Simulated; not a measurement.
# Na_K in KBr (Fm-3m), charge 0

How does the lattice of KBr (Fm-3m) respond to Na_K at charge 0, and which states lie at the filling edge? The model is a cell of 64 host atoms with 1 K taken out and 1 Na put in.

Calculated with an electronic-structure code; plane-wave PAW DFT, PBE; relaxation and single points of a defect supercell.

## (1) The structure

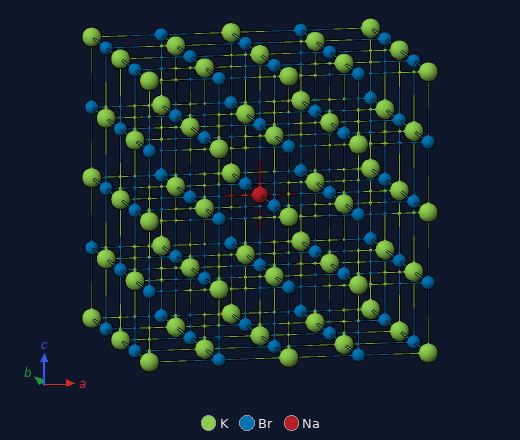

The cell as given, slightly off an axis (potassium green, bromine blue, sodium red). Some periodic images of atoms are drawn too.

The cell holds 64 atoms: 31 K, 32 Br and 1 Na. Its edges and angles: a = 13.402 Å, b = 13.402 Å, c = 13.402 Å, α = 90.0°, β = 90.0°, γ = 90.0°. It derives from KBr (space group Fm-3m). Nearest the centre at fractional (0.500, 0.500, 0.500): Na57 at 0.00 Å, Br63 at 3.35 Å, Br62 at 3.35 Å, Br61 at 3.35 Å, Br31 at 3.35 Å, Br46 at 3.35 Å, Br53 at 3.35 Å, K28 at 4.74 Å.

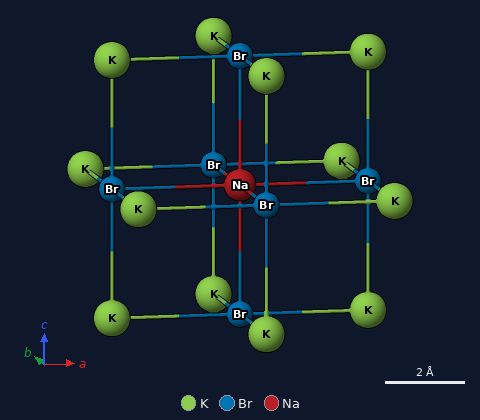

The atoms within 5 Å of the centre.

Coordinates:

```xyz
64
Lattice="13.4017 0.0000 0.0000 0.0000 13.4017 0.0000 0.0000 0.0000 13.4017" Properties=species:S:1:pos:R:3 pbc="T T T"
K     0.0000    0.0000    0.0000
K     0.0000    3.3504    3.3504
K     3.3504    0.0000    3.3504
K     3.3504    3.3504    0.0000
Br    0.0000    0.0000    3.3504
Br    0.0000    3.3504    0.0000
Br    3.3504    0.0000    0.0000
Br    3.3504    3.3504    3.3504
K     0.0000    0.0000    6.7009
K     0.0000    3.3504   10.0513
K     3.3504    0.0000   10.0513
K     3.3504    3.3504    6.7009
Br    0.0000    0.0000   10.0513
Br    0.0000    3.3504    6.7009
Br    3.3504    0.0000    6.7009
Br    3.3504    3.3504   10.0513
K     0.0000    6.7009    0.0000
K     0.0000   10.0513    3.3504
K     3.3504    6.7009    3.3504
K     3.3504   10.0513    0.0000
Br    0.0000    6.7009    3.3504
Br    0.0000   10.0513    0.0000
Br    3.3504    6.7009    0.0000
Br    3.3504   10.0513    3.3504
K     0.0000    6.7009    6.7009
K     0.0000   10.0513   10.0513
K     3.3504    6.7009   10.0513
K     3.3504   10.0513    6.7009
Br    0.0000    6.7009   10.0513
Br    0.0000   10.0513    6.7009
Br    3.3504    6.7009    6.7009
Br    3.3504   10.0513   10.0513
K     6.7009    0.0000    0.0000
K     6.7009    3.3504    3.3504
K    10.0513    0.0000    3.3504
K    10.0513    3.3504    0.0000
Br    6.7009    0.0000    3.3504
Br    6.7009    3.3504    0.0000
Br   10.0513    0.0000    0.0000
Br   10.0513    3.3504    3.3504
K     6.7009    0.0000    6.7009
K     6.7009    3.3504   10.0513
K    10.0513    0.0000   10.0513
K    10.0513    3.3504    6.7009
Br    6.7009    0.0000   10.0513
Br    6.7009    3.3504    6.7009
Br   10.0513    0.0000    6.7009
Br   10.0513    3.3504   10.0513
K     6.7009    6.7009    0.0000
K     6.7009   10.0513    3.3504
K    10.0513    6.7009    3.3504
K    10.0513   10.0513    0.0000
Br    6.7009    6.7009    3.3504
Br    6.7009   10.0513    0.0000
Br   10.0513    6.7009    0.0000
Br   10.0513   10.0513    3.3504
Na    6.7009    6.7009    6.7009
K     6.7009   10.0513   10.0513
K    10.0513    6.7009   10.0513
K    10.0513   10.0513    6.7009
Br    6.7009    6.7009   10.0513
Br    6.7009   10.0513    6.7009
Br   10.0513    6.7009    6.7009
Br   10.0513   10.0513   10.0513
```

Screening for the image-charge correction: ε∞ = 2.50, ε0 = 5.66, from a response run on this crystal (DFPT, PBE) at that run's own cell.

The cell's shortest repeat is 13.4 Å.

## (2) Relaxing the atoms, PBE

Random displacements of about 0.03 Å break the site symmetry at the start, so that the relaxation can reach a distorted minimum if there is one. Forces are taken at the zone centre alone.

File q0.relax_smeared/input.yaml:

```yaml
crystal:
  lattice:
    - [6.70085131, 0.0, 0.0]
    - [0.0, 6.70085131, 0.0]
    - [0.0, 0.0, 6.70085131]
  atoms:
    - { symbol: K, position: [0.0, 0.0, 0.0] }
    - { symbol: K, position: [0.0, 0.5, 0.5] }
    - { symbol: K, position: [0.5, 0.0, 0.5] }
    - { symbol: K, position: [0.5, 0.5, 0.0] }
    - { symbol: Br, position: [0.0, 0.0, 0.5] }
    - { symbol: Br, position: [0.0, 0.5, 0.0] }
    - { symbol: Br, position: [0.5, 0.0, 0.0] }
    - { symbol: Br, position: [0.5, 0.5, 0.5] }
  supercell: [2, 2, 2]
  defects: [{ substitution: { at: 56, symbol: Na } }]
basis:
  ecutwfc: 420
  xc_grid: 2
hamiltonian:
  xc: pbe
  pseudopotentials: { kind: paw, paw: { folder: soft_1 } }
kpoints:
  mp_grid: { grid: [1, 1, 1] }
scf:
  occupations: { method: fermi_dirac, width: 0.01 }
  max_iter: 100
output:
  forces: true
  charged_corrections: { epsilon: 2.5, static_epsilon: 5.66 }
relax:
  f_tol: 0.008
  max_steps: 80
  random_displacement: { amplitude: 0.03, seed: 5 }
checkpoint:
  write: "../q0.relax_smeared.run"
  compress: false
  write_wavefunctions: true
  write_every: 100000
```

On the command line:

```sh
dft run input.yaml --threads 4 --pin off --max-ram 7536MiB --backend cpu --events-out ev --progress --plain --runs-dir out
```

Numbers of over 12 decimals in the logs are rounded to 6 here.

Log:

```text
[... repeated set-up lines and file paths are left out, and long positions are rounded to six places ...]
Engine: dft, aarch64-unknown-linux-gnu
Pseudopotentials: kind: paw
Pseudopotential: K, paw, valence charge 9, recommended cutoff 420 eV (normal), soft_1/K.paw
Pseudopotential: Br, paw, valence charge 7, recommended cutoff 420 eV (normal), soft_1/Br.paw
Pseudopotential: Na, paw, valence charge 9, recommended cutoff 420 eV (normal), soft_1/Na.paw
Functional definition: PBE
  parameter kappa = 0.804
  parameter beta = 0.066725
  exchange = pbe_x(kappa = kappa, mu = beta*pi^2/3)
  correlation = pbe_c(beta = beta)
Crystal: 64 atoms, lattice volume = 2407.021 Å³
Basis set: ecut = 420 eV, 47089 PW (Γ), exchange–correlation on 180×180×180 points (8 copies of the dense FFT grid, shifted against one another)
Bands: 320, of which v1, the nominal top of the filled ones, is band 256 counted from 1 (255 counted from 0)
Symmetry: 1 space group operations
k-points: 1
Non-local potential: K, projectors of the file, l = 0: 3, l = 1: 2, l = 2: 2
Non-local potential: Br, projectors of the file, l = 0: 2, l = 1: 2, l = 2: 2
Non-local potential: Na, projectors of the file, l = 0: 3, l = 1: 2, l = 2: 1
PAW form: soft (Blöchl's): semilocal exchange-correlation on the pseudo side does not see the compensation charge
PAW one-centre angular grid: K, 110 points (default); XC on 64 Gauss nodes
PAW one-centre angular grid: Br, 110 points (default); XC on 64 Gauss nodes
PAW one-centre angular grid: Na, 110 points (default); XC on 64 Gauss nodes
Initial density: superposition of atomic densities (chi_scale 0.1, normalization cell, long waves kept (reshape's long-wave potential 0.05 eV rms))
Initial wavefunctions: pseudopotential atomic-orbital guess
Functional: x = pbe(κ = 0.804, μ = 0.219515), c = pbe(β = 0.066725)
SCF iter   1: F=—  HF=-138353.618022 eV  |F-HF|=—  |Δ(HF+E_count)|=         —  Δρ=3.54e-2  dr2=4.90e1  ethr=3.10e-3  ⟨swp⟩=7.0  Hψ=1327  notcnv=0  defer=10
preconditioner: auto → Resta (q_TF=auto, 2.108 Å⁻¹)  ε∞=2.3  [insulator: Δε(μ)=3.182 eV  Ē_g=13.793 eV  σ=0.010 eV  W_gap=1.00  n_scr=388 (ndim 8)  ℏωp=15.9 eV  f_vac=0.000  D(μ)=0.00/eV (n_scr^D=0)  ε∞_Penn≈2.3]
SCF iter   2: F=—  HF=-138334.416246 eV  |F-HF|=—  |Δ(HF+E_count)|=    1.92e1  Δρ=1.10e-2  dr2=6.14e0  ethr=3.10e-3  ⟨swp⟩=3.0  Hψ=637  notcnv=0  defer=57
SCF iter   3: F=—  HF=-138332.195097 eV  |F-HF|=—  |Δ(HF+E_count)|=    2.22e0  Δρ=4.34e-3  dr2=6.12e-1  ethr=1.20e-3  ⟨swp⟩=3.0  Hψ=526  notcnv=0  defer=57
SCF iter   4: F=—  HF=-138332.321525 eV  |F-HF|=—  |Δ(HF+E_count)|=   1.26e-1  Δρ=7.39e-4  dr2=2.83e-2  ethr=1.19e-4  ⟨swp⟩=3.0  Hψ=370  notcnv=0  defer=57
SCF iter   5: F=—  HF=-138332.342889 eV  |F-HF|=—  |Δ(HF+E_count)|=   2.14e-2  Δρ=2.70e-4  dr2=2.32e-3  ethr=5.53e-6  ⟨swp⟩=3.0  Hψ=497  notcnv=0  defer=57
SCF iter   6: F=—  HF=-138332.348397 eV  |F-HF|=—  |Δ(HF+E_count)|=   5.51e-3  Δρ=5.74e-5  dr2=7.05e-5  ethr=4.53e-7  ⟨swp⟩=2.0  Hψ=494  notcnv=0  defer=57
SCF iter   7: F=—  HF=-138332.349042 eV  |F-HF|=—  |Δ(HF+E_count)|=   6.45e-4  Δρ=1.83e-5  dr2=9.40e-6  ethr=1.38e-8  ⟨swp⟩=2.0  Hψ=582  notcnv=0  defer=57
SCF iter   8: F=-138332.349056 eV  HF=-138332.349054 eV  |F-HF|=1.20e-6  |Δ(HF+E_count)|=   1.26e-5  Δρ=3.47e-6  dr2=3.06e-7  ethr=3.13e-10  ⟨swp⟩=4.0  Hψ=1057  notcnv=0
SCF 1 converged in 8 iterations: F = -138332.349056 eV  dr2 = 3.06e-7
  greatest PAW one-centre occupation: 0.999 electrons in one spin orbital (limit 2), on the Na atom at site 56 (counted from 0), in its partial waves of l = 0
relax step   1: F+E_penalty+E_count = -138332.34905561 eV  Δ(F+E_penalty+E_count) = +0.000e0 eV  max|allowed force component| = 2.187e-1 eV/Å  Δτ_max = 0.0000 Å  (8 SCF iters, dr2 threshold 1.60e-6 eV, accepted)
[... the SCF cycles and remarks between the steps are left out from here to the last step ...]
relax step   2: F+E_penalty+E_count = -138332.43200668 eV  Δ(F+E_penalty+E_count) = -8.295e-2 eV  max|allowed force component| = 1.090e-1 eV/Å  Δτ_max = 0.0735 Å  (5 SCF iters, dr2 threshold 2.99e-6 eV, accepted)
relax step   3: F+E_penalty+E_count = -138332.46571343 eV  Δ(F+E_penalty+E_count) = -3.371e-2 eV  max|allowed force component| = 2.932e-2 eV/Å  Δτ_max = 0.0683 Å  (5 SCF iters, dr2 threshold 7.43e-7 eV, accepted)
SCF iter   1: F=—  HF=-138332.468280 eV  |F-HF|=—  |Δ(HF+E_count)|=         —  Δρ=2.66e-4  dr2=2.01e-3  ethr=4.61e-6  ⟨swp⟩=6.0  Hψ=838  notcnv=0  defer=57
SCF iter   2: F=—  HF=-138332.467764 eV  |F-HF|=—  |Δ(HF+E_count)|=   5.16e-4  Δρ=1.06e-4  dr2=2.77e-4  ethr=3.92e-7  ⟨swp⟩=2.0  Hψ=557  notcnv=0  defer=57
SCF iter   3: F=—  HF=-138332.467709 eV  |F-HF|=—  |Δ(HF+E_count)|=   5.49e-5  Δρ=2.94e-5  dr2=2.54e-5  ethr=5.40e-8  ⟨swp⟩=2.0  Hψ=481  notcnv=0  defer=57
SCF iter   4: F=—  HF=-138332.467960 eV  |F-HF|=—  |Δ(HF+E_count)|=   2.51e-4  Δρ=7.22e-6  dr2=9.20e-7  ethr=4.96e-9  ⟨swp⟩=2.0  Hψ=521  notcnv=0  defer=57
SCF iter   5: F=—  HF=-138332.467963 eV  |F-HF|=—  |Δ(HF+E_count)|=   2.41e-6  Δρ=1.97e-6  dr2=9.51e-8  ethr=1.80e-10  ⟨swp⟩=2.0  Hψ=519  notcnv=0  defer=57
SCF iter   6: F=-138332.467963 eV  HF=-138332.467963 eV  |F-HF|=5.09e-9  |Δ(HF+E_count)|=   9.85e-8  Δρ=4.34e-7  dr2=3.60e-9  ethr=1.25e-11  ⟨swp⟩=4.0  Hψ=1019  notcnv=0
SCF 4 converged in 6 iterations: F = -138332.467963 eV  dr2 = 3.60e-9
relax step   4: F+E_penalty+E_count = -138332.46796261 eV  Δ(F+E_penalty+E_count) = -2.249e-3 eV  max|allowed force component| = 1.888e-3 eV/Å  Δτ_max = 0.0246 Å  (6 SCF iters, accepted)
NSCF: frozen V_eff on 1 k-points
the band table was solved once a step of the walk had ended and its energy, with any forces and stress, was formed, with the checks that follow a solve (1381 applications of the Hamiltonian). They found nothing against the state; [...]
SCF converged after 6 iterations
Free energy (F): -138332.467963 eV
Harris-Foulkes:  -138332.467963 eV  (|F-HF|=5.09e-9)
Internal energy: -138332.467963 eV  (E = F + TS)
E sigma→0 (E₀):  -138332.467963 eV
Fermi energy:    2.881549 eV
--- Per-component energies (eV) ---
  E_band       = -4568.594407
  E_kinetic    = 12241.026901
  E_local      = -27838.162106  (includes V_loc(G=0)·N_el)
  E_nonlocal   = 2310.869729
  E_hartree    = 9287.070813
  E_xc         = -10560.257306
  E_vxc        = -8687.608542  (∫ρ·V_xc dr)
  E_paw        = -98570.880054  (= ΣΔE_a)
  E_vpaw       = -1168.862333  (= ΣTr[D̂ρ^β])
  E_aug_tail   = -0.000170  (compensation charges beyond the density's cutoff)
  E_ewald      = -25202.135769
  E_smearing   = -0.000000  (= −TS)
  E_closure    = -0.000000  (closes the sum)
  Σ components = -138332.467963   (vs F -138332.467963, Δ=0.00e0)
--- Forces (eV/Å), atoms counted from 1 ---
  atom   1  K      0.00023372     0.00003992     0.00002193
  atom   2  K     -0.00026751    -0.00011373     0.00000632
  [... 9 atoms left out ...]
  atom  12  K      0.00035127     0.00091264     0.00005794
  [... 18 atoms left out ...]
  atom  31  Br     0.00000543     0.00012297    -0.00016262
  [... 2 atoms left out ...]
  atom  34  K      0.00027132     0.00067805     0.00087724
  [... 7 atoms left out ...]
  atom  42  K      0.00006158     0.00071674    -0.00096409
  [... 3 atoms left out ...]
  atom  46  Br    -0.00021734     0.00036664     0.00010862
  [... 6 atoms left out ...]
  atom  53  Br     0.00023443    -0.00010977     0.00006280
  [... 3 atoms left out ...]
  atom  57  Na     0.00188844     0.00004772     0.00085889
  [... 3 atoms left out ...]
  atom  61  Br     0.00006329     0.00016501    -0.00101063
  atom  62  Br    -0.00009444    -0.00027104    -0.00008844
  atom  63  Br    -0.00170435     0.00000538    -0.00015943
  [... 1 atom left out ...]
  max |Σ_I F_I| component: 7.35e-6 eV/Å
--- Band table (eV) ---
  k-point 0: bands = ["-49.2228", "-27.2586", "-27.2584", "-27.2580", [... 312 left out ...] "8.4194", "8.4195", "8.4884", "8.7398"]
--- Relaxed structure (4 steps of the walk, 4 accepted, 0 SCFs on fresh bases) ---
  F+E_penalty+E_count = -138332.46796261 eV   max|allowed force component| = 1.888e-3 eV/Å
  atoms:
    - { symbol: K, position: [6.933043906665181e-5, 3.923423883507692e-5, -0.000248] }
    - { symbol: K, position: [7.862697447954357e-5, 0.250034, 0.249707] }
    [... 9 atoms left out ...]
    - { symbol: K, position: [0.251670, 0.251528, 0.499732] }
    [... 18 atoms left out ...]
    - { symbol: Br, position: [0.260844, 0.500011, 0.499765] }
    [... 2 atoms left out ...]
    - { symbol: K, position: [0.500051, 0.251552, 0.251308] }
    [... 7 atoms left out ...]
    - { symbol: K, position: [0.500080, 0.251552, 0.748247] }
    [... 3 atoms left out ...]
    - { symbol: Br, position: [0.500109, 0.260723, 0.499764] }
    [... 6 atoms left out ...]
    - { symbol: Br, position: [0.500029, 0.500030, 0.260552] }
    [... 3 atoms left out ...]
    - { symbol: Na, position: [0.499797, 0.499995, 0.499679] }
    [... 3 atoms left out ...]
    - { symbol: Br, position: [0.500066, 0.499987, 0.739165] }
    - { symbol: Br, position: [0.500091, 0.739263, 0.499814] }
    - { symbol: Br, position: [0.739561, 0.499990, 0.499794] }
    [... 1 atom left out ...]
```

The job ended after 51 s (4 threads of Arm Neoverse V2, shared host; peak memory 2.4 GiB; 3.2 min of CPU time).

Step by step:

```csv
step,energy less that of the first step (eV),largest force component (eV/Å)
1,0.0000,0.2187
2,-0.0830,0.1090
3,-0.1167,0.0293
4,-0.1189,0.0019
```

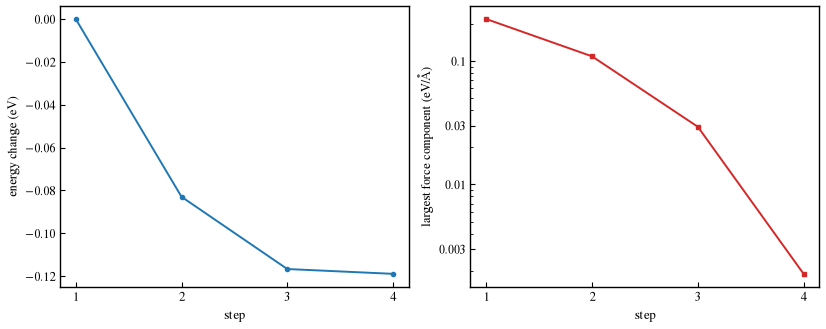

Energy and largest force along the relaxation.

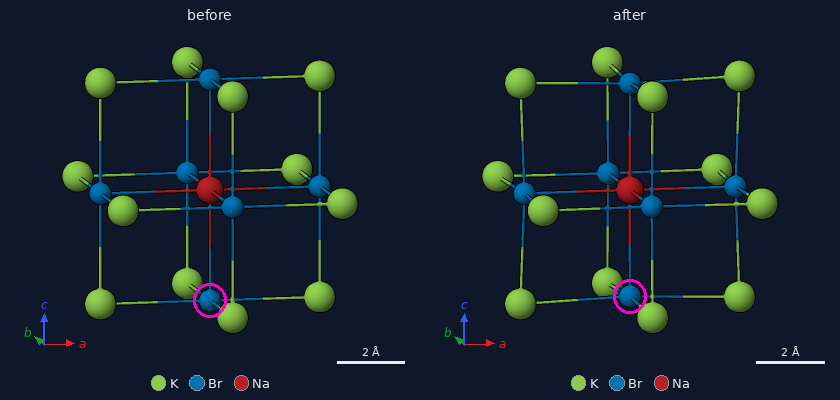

Before and after: the atoms that start within 5 Å of the centre. Br53, which moves most, is ringed if it is among them.

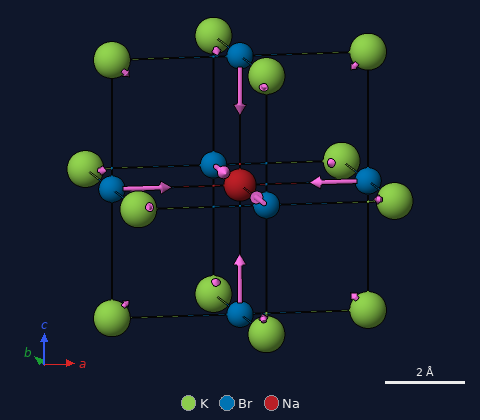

Displacements in the relaxation from the typed sites near the centre, exaggerated, the mean shift taken out; the longest in the cell stands for 0.14 Å.

The atoms that moved most (Å, from the sites as typed, ahead of the random displacement, the mean shift of all atoms taken out):

```csv
atom,dx,dy,dz,length
Br53,-0.001,0.000,0.144,0.144
Br31,0.144,0.000,0.000,0.144
Br62,0.000,-0.144,0.001,0.144
Br46,0.000,0.143,0.000,0.143
Br61,0.000,0.000,-0.142,0.142
Br63,-0.141,0.000,0.000,0.141
K51,-0.021,0.000,0.021,0.030
K60,-0.020,-0.021,0.001,0.030
```

The largest force component ends at 0.0019 eV/Å, within the tolerance of 0.008 eV/Å. The energy fell by 0.12 eV, counted from the randomly displaced start.

Neighbours of Na57 at the end:

```csv
atom,distance (Å)
Br31,3.202
Br53,3.205
Br62,3.207
Br46,3.207
Br61,3.210
Br63,3.213
K12,4.706
K19,4.706
K28,4.707
K27,4.707
K34,4.708
K50,4.708
K42,4.710
K51,4.710
K58,4.710
K60,4.712
```

[end of part 1 of 2]

[Logs are printed without paths, hosts, clocks, repeated set-up lines and the standing remarks that a program may print on its own settings, such as how far it seeks lower states.]

[Hosts, paths, dates, database ids (printed as entryN), source tags and the programs' standing remarks are cut or masked in the printed files.]

[A defect's name tells the site on which it was built; relaxed atoms can leave that site.]

[For some hosts the program warned that the k-mesh of the response run may be too coarse for force constants and the static dielectric constant; such warnings are not shown here.]
